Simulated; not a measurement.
**Run report: LiBe24, single-point calculation**

System: LiBe24 (slab, 25 atoms in the cell).
Method: DFT, LDA, plane waves, PAW, no spin polarisation.

The structure derives from an entry of the Crystallography Open Database. Figures and captions count atoms from 1; the log counts them from 0 in places.

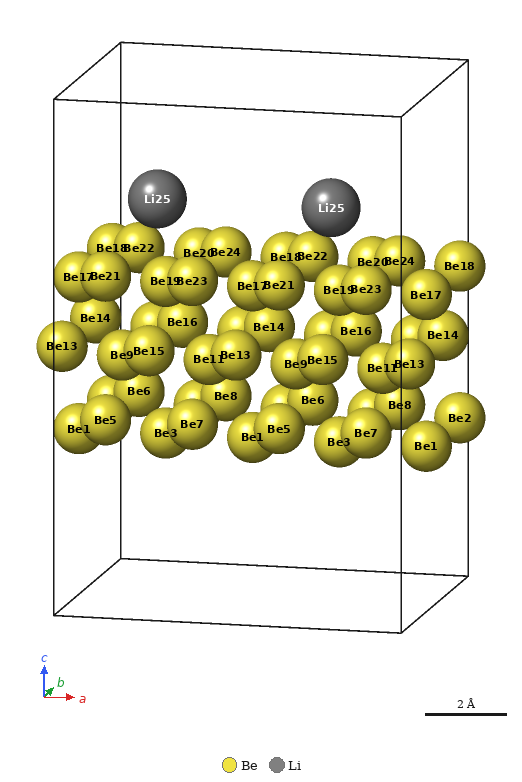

Fig. 1: The structure (spheres-only view of the 2 × 1 repeat of the cell, with the vacuum cut short, seen slightly off an axis; atoms are numbered from 1 in the order of the input). An atom can appear more than once, as a periodic image.

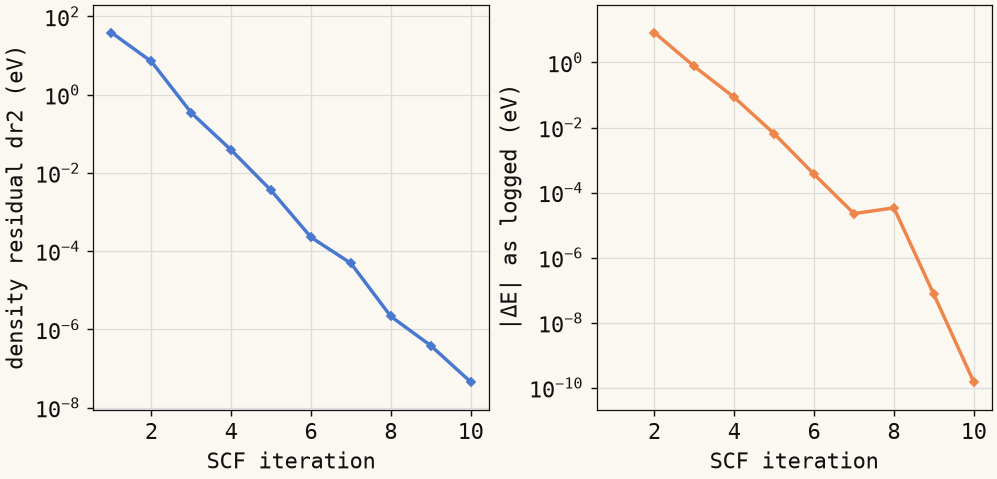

Fig. 2: Convergence of the self-consistent field: density residual dr2 and size of the energy change against the SCF iteration. The residual falls at every step.

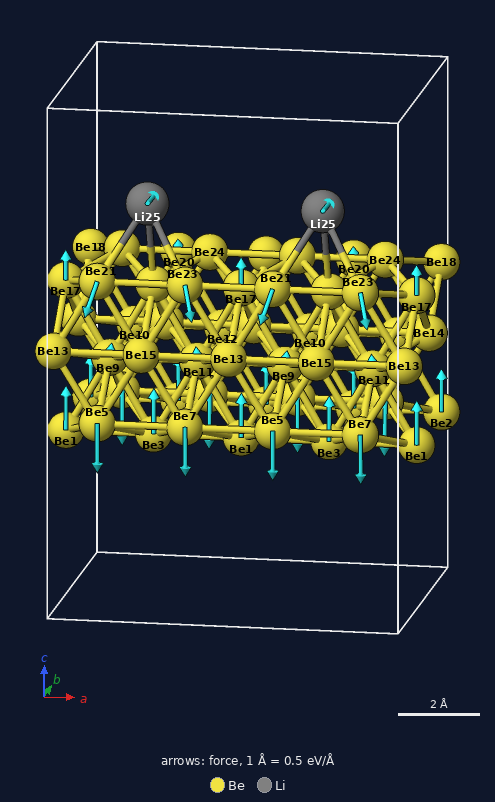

Fig. 3: Forces on the atoms as teal arrows (ball-and-stick view of the 2 × 1 repeat of the cell, with the vacuum cut short, seen slightly off an axis; atoms are numbered from 1 in the order of the input); the smallest are left out. The largest act on Be6, Be8 (0.72 eV/Å); Be5, Be7 (0.65 eV/Å); Be4 (0.60 eV/Å); Be3 (0.59 eV/Å), among others. The geometry is not a stationary point of this energy.

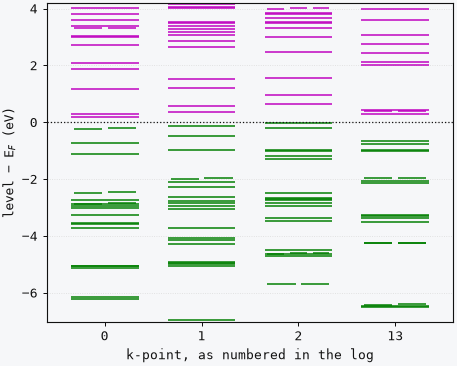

Fig. 4: Kohn–Sham levels near the Fermi level (dotted) at the few k-points that the log prints; levels within 0.02 eV of each other stand side by side. The system is metallic on the full mesh.

The input and output of the run follow.

Input:
```yaml
crystal:
  lattice:
    - [4.4524297775, 0.0, 0.0]
    - [0.0, 7.0331519566, 0.0]
    - [0.0, 0.0, 19.7998741761]
  atoms:
    - { symbol: Be, position: [0.0, 0.375, 0.2020214858] }
    - { symbol: Be, position: [0.0, 0.875, 0.2020214858] }
    - { symbol: Be, position: [0.5, 0.375, 0.2020214858] }
    - { symbol: Be, position: [0.5, 0.875, 0.2020214858] }
    - { symbol: Be, position: [0.25, 0.125, 0.2344789084] }
    - { symbol: Be, position: [0.25, 0.625, 0.2344789084] }
    - { symbol: Be, position: [0.75, 0.125, 0.2344789084] }
    - { symbol: Be, position: [0.75, 0.625, 0.2344789084] }
    - { symbol: Be, position: [0.25, 0.375, 0.2993937535] }
    - { symbol: Be, position: [0.25, 0.875, 0.2993937535] }
    - { symbol: Be, position: [0.75, 0.375, 0.2993937535] }
    - { symbol: Be, position: [0.75, 0.875, 0.2993937535] }
    - { symbol: Be, position: [0.0, 0.125, 0.3261495638] }
    - { symbol: Be, position: [0.0, 0.625, 0.3261495638] }
    - { symbol: Be, position: [0.5, 0.125, 0.3261495638] }
    - { symbol: Be, position: [0.5, 0.625, 0.3261495638] }
    - { symbol: Be, position: [0.0, 0.375, 0.3969669031] }
    - { symbol: Be, position: [0.0, 0.875, 0.3969669031] }
    - { symbol: Be, position: [0.5, 0.375, 0.3969669031] }
    - { symbol: Be, position: [0.5, 0.875, 0.3969669031] }
    - { symbol: Be, position: [0.25, 0.125, 0.4191882283] }
    - { symbol: Be, position: [0.25, 0.625, 0.4191882283] }
    - { symbol: Be, position: [0.75, 0.125, 0.4191882283] }
    - { symbol: Be, position: [0.75, 0.625, 0.4191882283] }
    - { symbol: Li, position: [0.5, 0.25, 0.5121670856] }
  symmetry: { detect: false }
basis:
  ecutwfc: 420
kpoints:
  mp_grid: { grid: [6, 4, 1] }
hamiltonian:
  xc: lda
scf:
  occupations: { method: gaussian, width: 0.1 }
  initial_density: { chi_scale: 0.0 }
output:
  forces: true
  eigenvalues: true
efield:
  axis: 3
  dipole_correction: true
  ramp_width: 0.04
```

Launched with:
```bash
dft run input.yaml --threads 4 --pin off --max-ram 12288MiB --backend cpu --events-out ev --progress --plain --runs-dir out
```

Log:
```
Engine: dft, aarch64-unknown-linux-gnu
Pseudopotentials: kind: paw
Pseudopotential: Be, paw, valence charge 2, recommended cutoff 420 eV (normal), Be.paw
Pseudopotential: Li, paw, valence charge 3, recommended cutoff 420 eV (normal), Li.paw
Functional definition: SPW92
  exchange = slater_x
  correlation = pw_c
Crystal: 25 atoms, lattice volume = 620.025 Å³
Basis set: ecut = 420 eV, 12079 PW (Γ)
Bands: 51, of which v1, the nominal top of the filled ones, is band 26 counted from 1 (25 counted from 0)
Symmetry: 1 space group operations
k-points: 14 of 24 (time reversal used)
Non-local potential: Be, projectors of the file, l = 0: 2, l = 1: 2, l = 2: 1
Non-local potential: Li, projectors of the file, l = 0: 3, l = 1: 2, l = 2: 1
PAW form: soft (Blöchl's): semilocal exchange-correlation on the pseudo side does not see the compensation charge
PAW frozen core: Be, regenerated for the run's functional, and the local potential with it (the file was generated under x = pbe(κ = 0.804, μ = 0.2195149727645171), c = pbe(β = 0.06672455060314922))
PAW one-centre angular grid: Be, 110 points (default); XC on 64 Gauss nodes
PAW one-centre angular grid: Li, 110 points (default); XC on 64 Gauss nodes
Initial density: superposition of atomic densities (chi_scale 0, normalization cell)
Initial wavefunctions: pseudopotential atomic-orbital guess
Functional: x = slater, c = lda
SCF iter   1: F=—  HF=-2320.574016 eV  |F-HF|=—  |Δ(HF+E_count)|=         —  Δρ=2.46e-2  dr2=3.87e1  ethr=3.10e-3  p=0.016 e·Å  D=4.64e-3 V/Å  ΔV_dip=-0.09 eV  dr2_dipole=5.70e-5  V_vac-E_F(+/−)=8.95/9.04 eV  ⟨swp⟩=13.9  Hψ=6765  notcnv=0  defer=108
efield: sawtooth ramp at fractional position 0.8371 (placed from the atoms, in the widest stretch of the axis that holds none; the zero of the levels goes with the place), width 0.0400; the density the first Hamiltonian is built on has a dipole p = 0.016 e·Å; the dipole correction subtracts the counter field D = 4.64e-3 V/Å, which shifts the + side's vacuum level by -0.09 eV against the − side's; the planar-averaged density in the ramp window peaks in size at 5.3e-7 e/Å³
preconditioner: auto → LDOS  [metal: Δε(μ)=0.085 eV  Ē_g=9.032 eV  σ=0.100 eV  W_gap=0.43  n_scr=64 (ndim 8)  ℏωp=10.4 eV  f_vac=0.498  D(μ)=6.29/eV (n_scr^D=22)  β→1.0]
SCF iter   2: F=—  HF=-2312.285566 eV  |F-HF|=—  |Δ(HF+E_count)|=    8.29e0  Δρ=1.64e-2  dr2=7.08e0  ethr=3.10e-3  p=0.262 e·Å  D=7.64e-2 V/Å  ΔV_dip=-1.51 eV  dr2_dipole=2.06e0  V_vac-E_F(+/−)=1.82/3.33 eV  ⟨swp⟩=5.6  Hψ=1625  notcnv=0  defer=264
SCF iter   3: F=—  HF=-2311.532211 eV  |F-HF|=—  |Δ(HF+E_count)|=   7.53e-1  Δρ=3.65e-3  dr2=3.44e-1  ethr=3.10e-3  p=0.408 e·Å  D=1.19e-1 V/Å  ΔV_dip=-2.35 eV  dr2_dipole=3.04e-3  V_vac-E_F(+/−)=2.60/4.96 eV  ⟨swp⟩=4.4  Hψ=1346  notcnv=0  defer=254
SCF iter   4: F=—  HF=-2311.447563 eV  |F-HF|=—  |Δ(HF+E_count)|=   8.46e-2  Δρ=1.41e-3  dr2=3.84e-2  ethr=6.74e-4  p=0.436 e·Å  D=1.27e-1 V/Å  ΔV_dip=-2.52 eV  dr2_dipole=6.39e-7  V_vac-E_F(+/−)=2.04/4.55 eV  ⟨swp⟩=4.1  Hψ=1129  notcnv=0  defer=259
SCF iter   5: F=—  HF=-2311.441088 eV  |F-HF|=—  |Δ(HF+E_count)|=   6.47e-3  Δρ=4.28e-4  dr2=3.56e-3  ethr=7.54e-5  p=0.441 e·Å  D=1.29e-1 V/Å  ΔV_dip=-2.55 eV  dr2_dipole=2.29e-4  V_vac-E_F(+/−)=1.96/4.51 eV  ⟨swp⟩=2.4  Hψ=934  notcnv=0  defer=259
SCF iter   6: F=—  HF=-2311.441453 eV  |F-HF|=—  |Δ(HF+E_count)|=   3.65e-4  Δρ=1.16e-4  dr2=2.26e-4  ethr=6.97e-6  p=0.435 e·Å  D=1.27e-1 V/Å  ΔV_dip=-2.52 eV  dr2_dipole=1.13e-6  V_vac-E_F(+/−)=2.00/4.52 eV  ⟨swp⟩=2.5  Hψ=733  notcnv=0  defer=259
SCF iter   7: F=—  HF=-2311.441476 eV  |F-HF|=—  |Δ(HF+E_count)|=   2.26e-5  Δρ=3.66e-5  dr2=4.88e-5  ethr=4.43e-7  p=0.434 e·Å  D=1.27e-1 V/Å  ΔV_dip=-2.51 eV  dr2_dipole=2.47e-6  V_vac-E_F(+/−)=2.00/4.51 eV  ⟨swp⟩=2.0  Hψ=757  notcnv=0  defer=259
SCF iter   8: F=—  HF=-2311.441510 eV  |F-HF|=—  |Δ(HF+E_count)|=   3.39e-5  Δρ=9.84e-6  dr2=2.14e-6  ethr=9.57e-8  p=0.433 e·Å  D=1.27e-1 V/Å  ΔV_dip=-2.50 eV  dr2_dipole=3.79e-8  V_vac-E_F(+/−)=2.00/4.50 eV  ⟨swp⟩=2.2  Hψ=971  notcnv=0  defer=259
SCF iter   9: F=—  HF=-2311.441510 eV  |F-HF|=—  |Δ(HF+E_count)|=   7.42e-8  Δρ=3.13e-6  dr2=3.84e-7  ethr=4.20e-9  p=0.433 e·Å  D=1.26e-1 V/Å  ΔV_dip=-2.50 eV  dr2_dipole=1.45e-9  V_vac-E_F(+/−)=2.00/4.50 eV  ⟨swp⟩=2.6  Hψ=891  notcnv=0  defer=259
SCF iter  10: F=-2311.441510 eV  HF=-2311.441510 eV  |F-HF|=2.02e-8  |Δ(HF+E_count)|=  1.51e-10  Δρ=1.48e-6  dr2=4.53e-8  ethr=1.96e-10  p=0.433 e·Å  D=1.26e-1 V/Å  ΔV_dip=-2.50 eV  dr2_dipole=3.17e-10  V_vac-E_F(+/−)=2.00/4.50 eV  ⟨swp⟩=37.4  Hψ=8657  notcnv=0
SCF 1 converged in 10 iterations: F = -2311.441510 eV  dr2 = 4.53e-8
  greatest PAW one-centre occupation: 1.000 electrons in one spin orbital (limit 2), on the Li atom at site 24 (counted from 0), in its partial waves of l = 0
SCF converged after 10 iterations
Free energy (F): -2311.441510 eV
Harris-Foulkes:  -2311.441510 eV  (|F-HF|=2.02e-8)
Internal energy: -2311.411287 eV  (E = F + TS)
E sigma→0 (E₀):  -2311.426398 eV
Entropy (-TS):   -0.030223 eV (-1.209 meV/atom)
Fermi energy:    0.136857 eV
Dipole field:    D = 0.126372 V/Å  (p = 0.433012 e·Å, saw-weighted, corrected)
Work function:   Φ+ = 2.0023 eV   Φ− = 4.5045 eV
Levels:          The Fermi level and band energies are counted from a zero that moves with the ramp; work functions are not
--- Per-component energies (eV) ---
  E_band       = -289.467205
  E_kinetic    = 521.192446
  E_local      = -11649.890896  (includes V_loc(G=0)·N_el)
  E_nonlocal   = 84.914443
  E_hartree    = 5653.254377
  E_xc         = -475.732204
  E_vxc        = -506.261460  (∫ρ·V_xc dr)
  E_paw        = -1342.839873  (= ΣΔE_a)
  E_vpaw       = -50.114904  (= ΣTr[D̂ρ^β])
  E_aug_tail   = -0.000002  (compensation charges beyond the density's cutoff)
  E_efield     = 0.027360  (sawtooth field / dipole correction)
  E_vefield    = 4.182574  (∫n·V_field dr)
  E_ewald      = 4896.936171
  E_core_change = 0.726891  (= ΣΔE_core)
  E_smearing   = -0.030223  (= −TS)
  E_closure    = -0.000000  (closes the sum)
  Σ components = -2311.441510   (vs F -2311.441510, Δ=0.00e0)
--- Forces (eV/Å), atoms counted from 1 ---
  atom   1  Be    -0.00000047     0.01080402     0.58094145
  atom   2  Be     0.00000018    -0.00670840     0.56787783
  atom   3  Be     0.00000046     0.02201839     0.58988612
  atom   4  Be    -0.00000017    -0.00901219     0.60252555
  atom   5  Be    -0.00191105     0.01934456    -0.65162756
  atom   6  Be     0.00542894    -0.02943965    -0.71496249
  atom   7  Be     0.00191109     0.01934504    -0.65162726
  atom   8  Be    -0.00542894    -0.02944005    -0.71496361
  atom   9  Be     0.02348033     0.01594863     0.18798990
  atom  10  Be     0.00199852    -0.02619085     0.16025887
  atom  11  Be    -0.02348030     0.01594751     0.18798954
  atom  12  Be    -0.00199851    -0.02618981     0.16025911
  atom  13  Be    -0.00000059    -0.01410924     0.11560573
  atom  14  Be     0.00000106     0.00698527     0.00531277
  atom  15  Be     0.00000059    -0.03938677    -0.09452384
  atom  16  Be    -0.00000107     0.01458221    -0.05242537
  atom  17  Be    -0.00000013    -0.00849433     0.40418310
  atom  18  Be    -0.00000043    -0.06953107     0.09218899
  atom  19  Be     0.00000014     0.04350938     0.01930683
  atom  20  Be     0.00000043    -0.04113415     0.16631871
  atom  21  Be    -0.12583259    -0.21213177    -0.43022313
  atom  22  Be     0.05695580     0.01560191    -0.04194975
  atom  23  Be     0.12583259    -0.21213187    -0.43022349
  atom  24  Be    -0.05695582     0.01560208    -0.04194953
  atom  25  Li     0.00000006     0.52419226    -0.01375915
  max |Σ_I F_I| component: 2.41e-3 eV/Å
--- Band table (eV; the first three rows and the last of 14) ---
  k-point 0: bands = ["-46.8504", "-10.2755", "-8.2041", "-8.1451", "-8.1177", "-6.0680", "-6.0233", "-4.9758", "-4.9366", "-4.9064", "-3.5996", "-3.4383", "-3.4055", "-3.1295", "-2.8899", "-2.8039", "-2.7501", "-2.7258", "-2.7165", "-2.5831", "-2.3387", "-2.3329", "-0.9639", "-0.5808", "-0.0865", "-0.0731", "0.3264", "0.4443", "1.3250", "2.0267", "2.2396", "2.8406", "3.1208", "3.1728", "3.4375", "3.4440", "3.5198", "3.7379", "3.9437", "4.1687", "4.3344", "4.5647", "4.7022", "4.9383", "5.0116", "5.0400", "5.1800", "5.3175", "5.4918", "5.5379", "5.9311"]
  k-point 1: bands = ["-46.8504", "-10.1415", "-9.0686", "-8.0616", "-7.0894", "-6.8327", "-4.9358", "-4.8494", "-4.8237", "-4.7728", "-4.1448", "-3.9881", "-3.9224", "-3.5966", "-2.9285", "-2.8029", "-2.7040", "-2.6375", "-2.4829", "-2.1489", "-1.9654", "-1.8414", "-1.8324", "-0.8418", "-0.3594", "-0.0091", "0.4958", "0.6952", "1.3360", "1.6502", "2.7763", "3.0072", "3.1937", "3.2976", "3.4198", "3.5365", "3.6347", "3.6606", "4.1629", "4.2040", "4.2915", "4.4353", "4.4568", "4.7839", "4.9500", "4.9840", "5.2521", "5.4294", "5.4917", "5.6218", "5.7013"]
  k-point 2: bands = ["-46.8504", "-9.7559", "-9.7219", "-7.6959", "-7.6245", "-5.5582", "-5.5384", "-4.5737", "-4.5136", "-4.4895", "-4.4746", "-4.4717", "-4.3587", "-3.3424", "-3.2230", "-2.8238", "-2.6977", "-2.6080", "-2.5783", "-2.5364", "-2.3357", "-1.1651", "-1.0332", "-0.8782", "-0.8464", "-0.0681", "0.1099", "0.7867", "1.1047", "1.7001", "2.6094", "3.1492", "3.4463", "3.6396", "3.6823", "3.7977", "3.9376", "3.9718", "4.1357", "4.1417", "4.1466", "4.3227", "4.4955", "4.6379", "4.9642", "5.0374", "5.0921", "5.1292", "5.2466", "5.5602", "5.7204"]
  k-point 13: bands = ["-46.8503", "-8.4180", "-8.4082", "-8.3790", "-8.3784", "-6.3774", "-6.3179", "-6.2777", "-6.2680", "-4.1244", "-4.1160", "-4.1023", "-4.1019", "-3.3862", "-3.2301", "-3.1511", "-3.1106", "-1.9875", "-1.9311", "-1.8379", "-1.8223", "-0.8564", "-0.8261", "-0.6153", "-0.5091", "0.4389", "0.5322", "0.5370", "0.5719", "2.1679", "2.2696", "2.5712", "2.8846", "3.2010", "3.7387", "4.1259", "4.4207", "4.6043", "4.6610", "4.7367", "4.8024", "5.2498", "5.2701", "5.3502", "5.5918", "5.6201", "5.6236", "5.6429", "5.6731", "5.7435", "5.7620"]
```

Results in brief:

```csv
quantity,value
outcome,converged
electrons treated,51
free energy,−2311.4415 eV
Fermi energy,0.137 eV
gap on the k-point mesh,none (metallic)
largest force (length of the vector),0.716 eV/Å
hardware,"4 threads of Arm Neoverse N1, 98 GiB of memory available, shared host"
wall time,25 s (CPU time 94 s)
peak memory,1 GiB
```

Remarks:

Settings chosen away from the usual ones: crystal.symmetry set to {"detect": false}; scf.initial_density.chi_scale set to 0.0.
